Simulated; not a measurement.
**W$_{8}$S$_{16}$Cl: geometry relaxation (part 1 of 4)**

The run: geometry relaxation of W$_{8}$S$_{16}$Cl (slab, 25 atoms in the cell). Method and program: DFT PBE+D3(BJ), scalar-relativistic, plane waves, PAW, spin-polarised.

The structure derives from an entry of the Crystallography Open Database. The input holds or restrains some coordinates. Forces given for the steps count only the free coordinates. It belongs to a series of runs on one base structure; here: Cl put at a top S site. Figures and captions count atoms from 1; the log counts them from 0 in places.

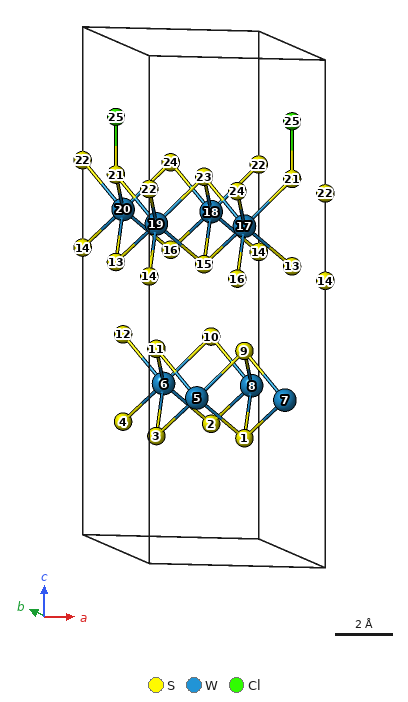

Figure 1. The structure as given in the input (ball-and-stick view of the cell of the calculation, with the vacuum cut short, seen slightly off an axis; atoms are numbered from 1 in the order of the input). An atom can appear more than once, as a periodic image. Near neighbours in the periodic cell (some may lie outside the picture): S has 3 W at 2.41 Å; W has 6 S at 2.41 Å; S has 1 Cl at 2.08 Å and 3 W at 2.41 Å; Cl has 1 S at 2.08 Å.

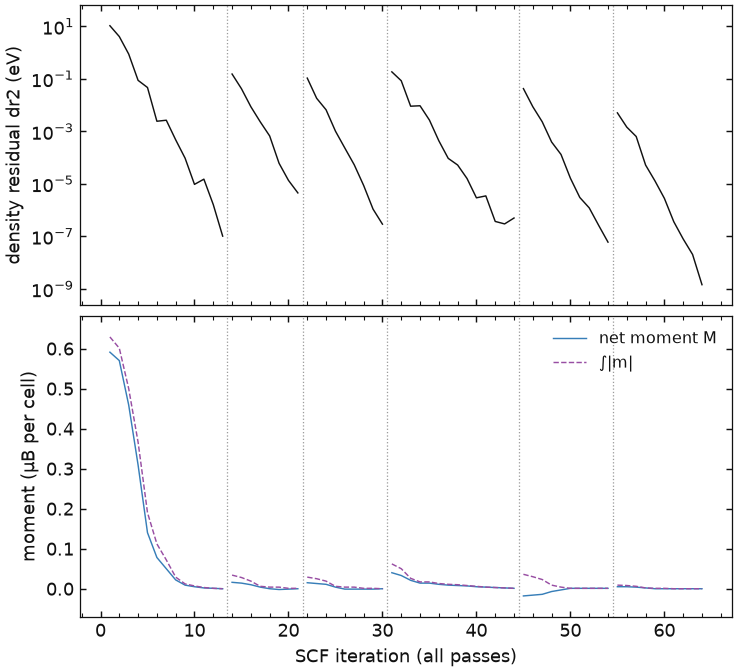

Figure 2. Convergence of the self-consistent field: density residual dr2 and magnetic moment against the SCF iteration. The dotted lines part the SCF passes of the relaxation: geometry steps, rejected trials and re-solves on a re-selected basis. The 6 passes take 8 to 14 iterations each, 64 in all. The net moment goes from 0.6 to 0.0 μB per cell, and ∫|m| falls to zero.

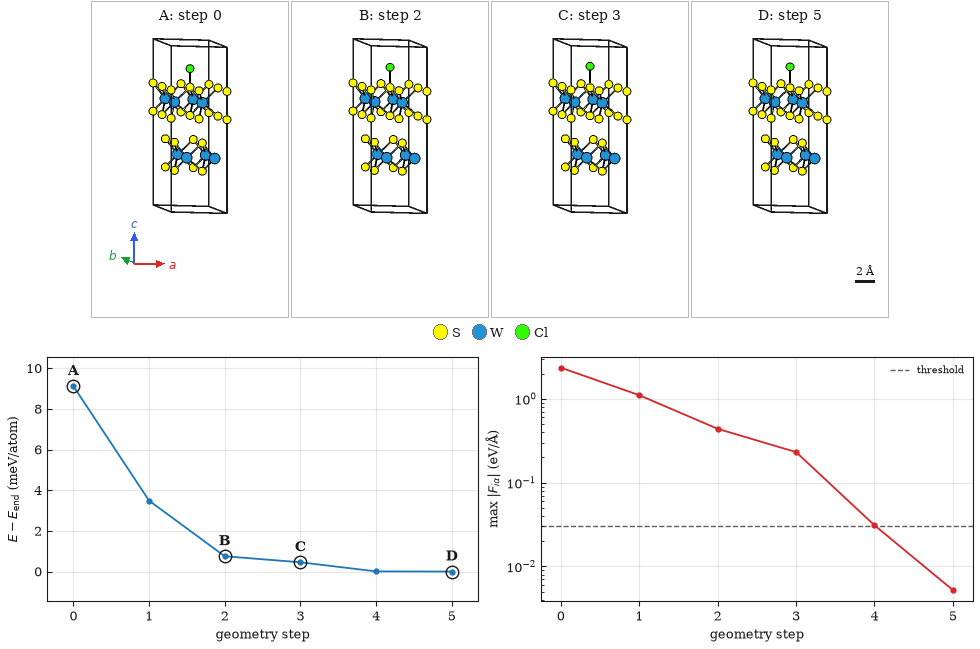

Figure 3. Frames of the restrained relaxation (ball-and-stick view of the cell of the calculation, with the vacuum cut short (origin shifted), seen slightly off an axis) above the curves, on which the letters mark them (the first geometry is step 0 here and step 1 in the log).

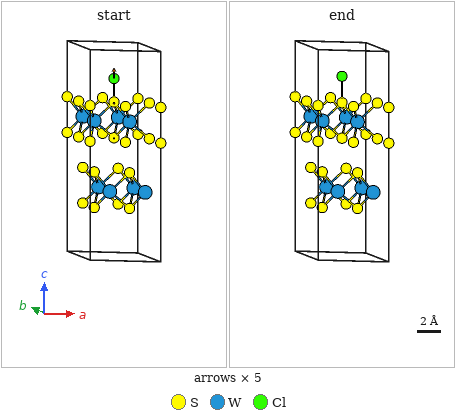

Figure 4. Before (left) and after (right) the restrained relaxation, at one scale (ball-and-stick view of the cell of the calculation, with the vacuum cut short (origin shifted), seen slightly off an axis). The orange arrows give the displacements, magnified 5 times. After 5 geometry steps the energy has fallen by 9.1 meV per atom. Largest force component: 2.4 eV/Å at the start, 0.0052 eV/Å at the end. The largest move is that of Cl25, 0.20 Å. Largest moves by element: Cl 0.20 Å, S 0.05 Å, W 0.01 Å. The cell doesn't change. Distances before and after: S21–Cl25 2.080 → 2.328 Å, W17–S21 2.411 → 2.370 Å, S13–W17 2.409 → 2.420 Å. (Atoms are counted from 1 in the order of the input.)

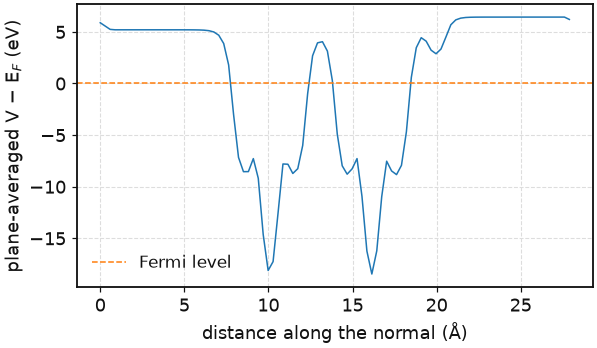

Figure 5. Plane average of the electrostatic potential energy of an electron across the cell, from the Fermi level. The vacuum level lies 6.43 eV above the Fermi level on the upper side and 5.20 eV on the lower.

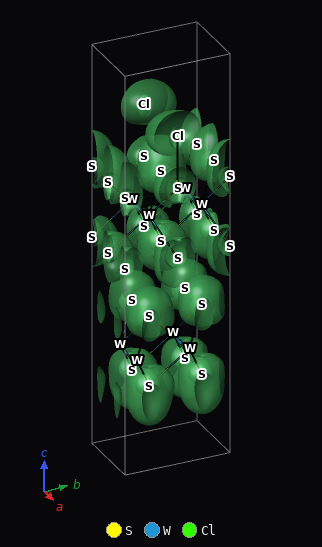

Figure 6. Isosurface of the ELF at 0.7 (green), seen slightly off an axis. Only the valence region is drawn (cores and ρ < 0.01 e/Å³ removed). Sticks mark near contacts. Along the contacts the grid gives the following. S–Cl (2.33 Å): the ELF peaks at about 0.85 between the atoms. W–S (2.37 Å): the ELF is about 0.45 at the midpoint. Core electrons are frozen (PAW), so the fields are smoothed inside the atomic spheres.

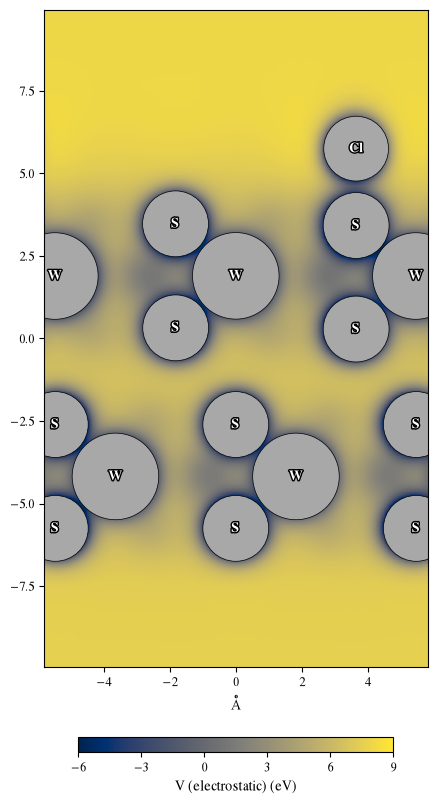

Figure 7. Electrostatic potential (local pseudopotential plus Hartree) felt by an electron on the (110) plane of the calculation cell, a cut from vacuum to vacuum. Grey discs, where drawn, cover atomic cores.

The input and output of the run follow.

## The input
```yaml
crystal:
  lattice:
    - [6.3144062686, 0.0, 0.0]
    - [-3.1572031343, 5.4684362384, 0.0]
    - [0.0, 0.0, 28.1845726553]
  atoms:
    - { symbol: S, position: [0.6666666667, 0.3333333333, 0.3015834267] }
    - { symbol: S, position: [0.6666666667, 0.8333333333, 0.3015834267] }
    - { symbol: S, position: [0.1666666667, 0.3333333333, 0.3015834267] }
    - { symbol: S, position: [0.1666666667, 0.8333333333, 0.3015834267] }
    - { symbol: W, position: [0.3333333333, 0.1666666667, 0.3574026072] }
    - { symbol: W, position: [0.3333333333, 0.6666666667, 0.3574026072] }
    - { symbol: W, position: [0.8333333333, 0.1666666667, 0.3574026072] }
    - { symbol: W, position: [0.8333333333, 0.6666666667, 0.3574026072] }
    - { symbol: S, position: [0.6666666667, 0.3333333333, 0.4131787546] }
    - { symbol: S, position: [0.6666666667, 0.8333333333, 0.4131787546] }
    - { symbol: S, position: [0.1666666667, 0.3333333333, 0.4131787546] }
    - { symbol: S, position: [0.1666666667, 0.8333333333, 0.4131787546] }
    - { symbol: S, position: [0.0, 0.5, 0.5171330744] }
    - { symbol: S, position: [0.0, 0.0, 0.5171330744] }
    - { symbol: S, position: [0.5, 0.5, 0.5171330744] }
    - { symbol: S, position: [0.5, 0.0, 0.5171330744] }
    - { symbol: W, position: [0.6666666667, 0.3333333333, 0.5729892708] }
    - { symbol: W, position: [0.6666666667, 0.8333333333, 0.5729892708] }
    - { symbol: W, position: [0.1666666667, 0.3333333333, 0.5729892708] }
    - { symbol: W, position: [0.1666666667, 0.8333333333, 0.5729892708] }
    - { symbol: S, position: [0.0, 0.5, 0.6289716059] }
    - { symbol: S, position: [0.0, 0.0, 0.6289716059] }
    - { symbol: S, position: [0.5, 0.5, 0.6289716059] }
    - { symbol: S, position: [0.5, 0.0, 0.6289716059] }
    - { symbol: Cl, position: [0.0, 0.5, 0.7027708444], spin: 1.0 }
basis:
  ecutwfc: 420
kpoints:
  mp_grid: { grid: [6, 6, 1] }
hamiltonian:
  xc: pbe
  dispersion: d3bj
scf:
  occupations: { method: gaussian, width: 0.05 }
output:
  forces: true
  eigenvalues: true
  populations: true
  write_density: true
  write_potential: true
  elf: true
  volumetric_format: npy
magnetization:
  spin_polarized: true
relax:
  adjacent_minimum: "off"
  f_tol: 0.03
  max_steps: 70
  constraints: [{ sites: [0, 1, 2, 3, 4, 5, 6, 7, 8, 9, 10, 11] }]
efield:
  axis: 3
  dipole_correction: true
  ramp_width: 0.04
```

Launched with:
```bash
dft run input.yaml --threads 4 --pin off --max-ram 10240MiB --backend cpu --events-out ev --progress --plain --runs-dir out
```

## Log
```
Engine: dft, x86_64-unknown-linux-gnu
Pseudopotentials: kind: paw
Pseudopotential: S, paw, valence charge 6, recommended cutoff 420 eV (normal), S.paw
Pseudopotential: W, paw, valence charge 14, recommended cutoff 420 eV (normal), W.paw
Pseudopotential: Cl, paw, valence charge 7, recommended cutoff 420 eV (normal), Cl.paw
Functional definition: PBE
  parameter kappa = 0.804
  parameter beta = 0.06672455060314922
  exchange = pbe_x(kappa = kappa, mu = beta*pi^2/3)
  correlation = pbe_c(beta = beta)
Crystal: 25 atoms, lattice volume = 973.211 Å³
Basis set: ecut = 420 eV, 19055 PW (Γ), exchange–correlation on 90×90×384 points (8 copies of the dense FFT grid, shifted against one another)
Bands: 133, of which v1, the nominal top of the filled ones, is band 108 counted from 1 (107 counted from 0)
Symmetry: 6 space group operations
k-points: 7 of 36 (time reversal used)
Non-local potential: S, projectors of the file, l = 0: 2, l = 1: 2, l = 2: 2
Non-local potential: W, projectors of the file, l = 0: 3, l = 1: 2, l = 2: 2, l = 3: 1
Non-local potential: Cl, projectors of the file, l = 0: 2, l = 1: 2, l = 2: 2
PAW form: soft (Blöchl's): semilocal exchange-correlation on the pseudo side does not see the compensation charge
PAW one-centre angular grid: S, 110 points (default); XC on 64 Gauss nodes
PAW one-centre angular grid: W, 590 points (default); XC on 64 Gauss nodes
PAW one-centre angular grid: Cl, 110 points (default); XC on 64 Gauss nodes
Starting moments: Σ|m| = 1 μB on 1 of 25 sites
Initial wavefunctions: pseudopotential atomic-orbital guess
Functional: x = pbe(κ = 0.804, μ = 0.2195149727645171), c = pbe(β = 0.06672455060314922)
SCF iter   1: F=—  HF=-98621.303671 eV  |F-HF|=—  |Δ(HF+E_count)|=         —  Δρ=1.64e-2 (↑1.58e-2 ↓1.64e-2)  dr2=1.06e1  dr2_m=1.18e-1  M=0.591 μB ∫|m|=0.629 μB  β_m=0.73  ethr=3.10e-3  p=0.000 e·Å  D=1.61e-7 V/Å  ΔV_dip=-0.00 eV  dr2_dipole=2.69e-2  V_vac-E_F(+/−)=5.55/5.55 eV  ⟨swp⟩=8.1  Hψ=8648  notcnv=0
Mixer restart at iter 1: flushing history
efield: sawtooth ramp at fractional position 0.9822 (placed from the atoms, in the widest stretch of the axis that holds none; the zero of the levels goes with the place), width 0.0400; the density the first Hamiltonian is built on has a dipole p = 0.000 e·Å; the dipole correction subtracts the counter field D = 1.61e-7 V/Å, which shifts the + side's vacuum level by -0.00 eV against the − side's; the planar-averaged density in the ramp window peaks in size at 6.9e-7 e/Å³
preconditioner: auto → Resta (q_TF=auto, 2.121 Å⁻¹)  ε∞=3.8  [insulator: Δε(μ)=0.054 eV  Ē_g=8.779 eV  σ=0.050 eV  W_gap=0.55  n_scr=150 (ndim 8)  ℏωp=14.6 eV  f_vac=0.526  D(μ)=4.49/eV (n_scr^D=8)  ε∞_Penn≈3.8  vacuum switching on, ρ_ref=5.6e-3 e/Å³]
spin=Collinear: Resta preconditioning applied to the charge; magnetization (m = ρ↑ − ρ↓) channel mixes plain (no charge-response kernel on spin).
SCF iter   2: F=—  HF=-98619.506127 eV  |F-HF|=—  |Δ(HF+E_count)|=    1.80e0  Δρ=1.01e-2 (↑9.78e-3 ↓1.01e-2)  dr2=4.10e0  dr2_m=1.58e-2  M=0.570 μB ∫|m|=0.601 μB  β_m=1.00  ethr=3.10e-3  p=0.046 e·Å  D=8.64e-3 V/Å  ΔV_dip=-0.24 eV  dr2_dipole=2.80e-3  V_vac-E_F(+/−)=5.40/5.64 eV  ⟨swp⟩=3.0  Hψ=3237  notcnv=0  defer=257  κ⁻¹=1.0e0(r=1)
SCF iter   3: F=—  HF=-98618.789174 eV  |F-HF|=—  |Δ(HF+E_count)|=   7.17e-1  Δρ=4.94e-3 (↑4.94e-3 ↓4.92e-3)  dr2=8.83e-1  dr2_m=1.08e-3  M=0.459 μB ∫|m|=0.500 μB  β_m=0.30  ethr=1.91e-3  p=0.018 e·Å  D=3.35e-3 V/Å  ΔV_dip=-0.09 eV  dr2_dipole=8.32e-4  V_vac-E_F(+/−)=5.27/5.36 eV  ⟨swp⟩=2.6  Hψ=2819  notcnv=0  defer=257
density mixer auto → msr1: gapped (density of states about μ 0.18 of a free-electron gas's, 150 screened modes)
SCF iter   4: F=—  HF=-98618.739262 eV  |F-HF|=—  |Δ(HF+E_count)|=   4.99e-2  Δρ=1.90e-3 (↑1.83e-3 ↓1.90e-3)  dr2=8.78e-2  dr2_m=4.34e-3  M=0.309 μB ∫|m|=0.366 μB  β_m=0.53  ethr=4.11e-4  p=-0.017 e·Å  D=-3.07e-3 V/Å  ΔV_dip=0.09 eV  dr2_dipole=1.44e-3  V_vac-E_F(+/−)=5.20/5.12 eV  ⟨swp⟩=2.1  Hψ=2889  notcnv=0  defer=257
SCF iter   5: F=—  HF=-98618.764490 eV  |F-HF|=—  |Δ(HF+E_count)|=         —  Δρ=1.04e-3 (↑1.04e-3 ↓9.22e-4)  dr2=4.69e-2  dr2_m=5.23e-3  M=0.140 μB ∫|m|=0.190 μB  β_m=0.53  ethr=4.08e-5  p=-0.074 e·Å  D=-1.38e-2 V/Å  ΔV_dip=0.39 eV  dr2_dipole=8.12e-3  V_vac-E_F(+/−)=5.33/4.94 eV  ⟨swp⟩=2.6  Hψ=3211  notcnv=0  defer=261
SCF iter   6: F=—  HF=-98618.765646 eV  |F-HF|=—  |Δ(HF+E_count)|=   1.16e-3  Δρ=5.68e-4 (↑5.09e-4 ↓5.68e-4)  dr2=2.43e-3  dr2_m=2.16e-3  M=0.078 μB ∫|m|=0.112 μB  β_m=0.68  ethr=2.18e-5  p=-0.059 e·Å  D=-1.09e-2 V/Å  ΔV_dip=0.31 eV  dr2_dipole=4.77e-4  V_vac-E_F(+/−)=5.30/4.99 eV  ⟨swp⟩=2.0  Hψ=3057  notcnv=0  defer=261
SCF iter   7: F=—  HF=-98618.768379 eV  |F-HF|=—  |Δ(HF+E_count)|=   2.73e-3  Δρ=3.52e-4 (↑3.52e-4 ↓2.88e-4)  dr2=2.66e-3  dr2_m=8.09e-4  M=0.050 μB ∫|m|=0.072 μB  β_m=0.82  ethr=1.13e-6  p=-0.070 e·Å  D=-1.30e-2 V/Å  ΔV_dip=0.37 eV  dr2_dipole=5.65e-4  V_vac-E_F(+/−)=5.29/4.93 eV  ⟨swp⟩=3.0  Hψ=3624  notcnv=0  defer=261
SCF iter   8: F=—  HF=-98618.769422 eV  |F-HF|=—  |Δ(HF+E_count)|=   1.04e-3  Δρ=1.20e-4 (↑1.20e-4 ↓1.16e-4)  dr2=4.76e-4  dr2_m=8.94e-5  M=0.022 μB ∫|m|=0.029 μB  β_m=0.73  ethr=1.13e-6  p=-0.067 e·Å  D=-1.24e-2 V/Å  ΔV_dip=0.35 eV  dr2_dipole=7.21e-6  V_vac-E_F(+/−)=5.26/4.92 eV  ⟨swp⟩=2.3  Hψ=2922  notcnv=0  defer=261
SCF iter   9: F=—  HF=-98618.769468 eV  |F-HF|=—  |Δ(HF+E_count)|=   4.60e-5  Δρ=5.20e-5 (↑4.81e-5 ↓5.20e-5)  dr2=9.53e-5  dr2_m=1.65e-5  M=0.009 μB ∫|m|=0.012 μB  β_m=0.67  ethr=2.22e-7  p=-0.066 e·Å  D=-1.22e-2 V/Å  ΔV_dip=0.34 eV  dr2_dipole=1.38e-5  V_vac-E_F(+/−)=5.26/4.92 eV  ⟨swp⟩=2.8  Hψ=3039  notcnv=0  defer=261
iter 10 did not close the SCF: its close was put off for a magnetic moment that had not settled (scf_convergence_deferred on its scf_iter line)
SCF iter  10: F=-98618.769469 eV  HF=-98618.769473 eV  |F-HF|=4.22e-6  |Δ(HF+E_count)|=   5.08e-6  Δρ=2.26e-5 (↑1.79e-5 ↓2.26e-5)  dr2=9.56e-6  dr2_m=2.96e-6  M=0.005 μB ∫|m|=0.007 μB  β_m=0.79  ethr=1.05e-8  p=-0.067 e·Å  D=-1.24e-2 V/Å  ΔV_dip=0.35 eV  dr2_dipole=6.81e-8  V_vac-E_F(+/−)=5.26/4.92 eV  ⟨swp⟩=22.7  Hψ=21575  notcnv=0
iter 11 did not close the SCF: its close was put off for a magnetic moment that had not settled (scf_convergence_deferred on its scf_iter line)
SCF iter  11: F=-98618.769467 eV  HF=-98618.769481 eV  |F-HF|=1.38e-5  |Δ(HF+E_count)|=   7.73e-6  Δρ=1.26e-5 (↑1.26e-5 ↓1.19e-5)  dr2=1.51e-5  dr2_m=4.63e-7  M=0.002 μB ∫|m|=0.003 μB  β_m=0.66  ethr=4.44e-9  p=-0.067 e·Å  D=-1.24e-2 V/Å  ΔV_dip=0.35 eV  dr2_dipole=4.91e-7  V_vac-E_F(+/−)=5.27/4.92 eV  ⟨swp⟩=12.4  Hψ=18009  notcnv=0
iter 12 did not close the SCF: its close was put off for a magnetic moment that had not settled (scf_convergence_deferred on its scf_iter line)
SCF iter  12: F=-98618.769479 eV  HF=-98618.769480 eV  |F-HF|=1.11e-6  |Δ(HF+E_count)|=   4.73e-7  Δρ=4.59e-6 (↑4.59e-6 ↓4.05e-6)  dr2=1.62e-6  dr2_m=4.90e-8  M=0.001 μB ∫|m|=0.001 μB  β_m=0.60  ethr=4.44e-9  p=-0.067 e·Å  D=-1.24e-2 V/Å  ΔV_dip=0.35 eV  dr2_dipole=1.87e-8  V_vac-E_F(+/−)=5.27/4.92 eV  ⟨swp⟩=12.0  Hψ=17311  notcnv=0
SCF iter  13: F=-98618.769480 eV  HF=-98618.769480 eV  |F-HF|=1.54e-8  |Δ(HF+E_count)|=   7.20e-8  Δρ=1.48e-6 (↑1.40e-6 ↓1.48e-6)  dr2=1.02e-7  dr2_m=2.46e-9  M=0.000 μB ∫|m|=0.000 μB  ethr=7.55e-10  p=-0.067 e·Å  D=-1.24e-2 V/Å  ΔV_dip=0.35 eV  dr2_dipole=7.34e-9  V_vac-E_F(+/−)=5.27/4.92 eV  ⟨swp⟩=9.1  Hψ=15404  notcnv=0
WARN: the starting moments were not kept: the SCF closed with an absolute magnetisation of 8.3e-5 μB, where they sum to 1 μB in size (1 site). That is at most 0.1 of that sum. Measured as dr2_m measures the in/out step, that magnetisation stands 2.4e-10 eV from none, at or under the dr2_threshold of 2.3e-5 eV: it is no larger than a step whose dr2_m would equal this threshold. The system may hold no moment; this SCF shows only that its start led to no more than that. To try another start: raise the starting moments (crystal.atoms[].spin, magnetization.per_species, magnetization.initial_magnetization, or on a non-collinear deck that types none of these the spinor_matrix: blocks that start its atoms; where the total moment is fixed, keep their sum and leave initial_magnetization as it is; typed ones take the place of any that the run laid by itself, positive ones on a crystal's lanthanoids without a Hubbard term where scf.initial_density.shell_occupations: [] is typed) or, if the notice of its spin-set hold's release reads "site moments contracting" or "site moments show no strong build", lengthen the hold (scf.mixing.spin_hold: { on: { confirm: 4 } }). Each may lead to a state that holds a moment. A second SCF, from the converged charge density, with the starting moments and any scf.initial_density.shell_occupations laid on it anew, would have followed, and was not run: the deck does not ask for one (magnetization.retry_lost_moments is false, the default). To let it run, set magnetization.retry_lost_moments: true and run the deck again, where that key's refused combinations let it; where memory then withholds it, that run's warning says so.
SCF 1 converged in 13 iterations: F = -98618.769480 eV  dr2 = 1.02e-7
  greatest PAW one-centre occupation: 1.000 electrons in one spin orbital (limit 2), on the W atom at site 17 (counted from 0), in its partial waves of l = 0
relax step   1: F+E_penalty+E_count = -98618.76948038 eV  Δ(F+E_penalty+E_count) = +0.000e0 eV  max|allowed force component| = 2.360e0 eV/Å  Δτ_max = 0.0000 Å  (13 SCF iters, dr2 threshold 2.25e-5 eV, accepted)
Initial density: handed on by an earlier stage of this run
Starting moments: Σ|m| = 1 μB on 1 of 25 sites; this step starts from the density that it was given
Initial wavefunctions: those handed on with the density
iter 1 solved again at ethr=7.12e-5 eV; its pass at ethr=3.10e-3 eV (dr2=1.53e-1 eV) is discarded
```

The PBE+D3(BJ) relaxation behind this (25 atoms in its input) took 9.4 min (wall time) on 4 threads of Intel Xeon Platinum 8175M (Skylake/Cascade Lake), with a peak memory of 3.4 GiB. The host was shared, so the time is rough. The program was a development build.
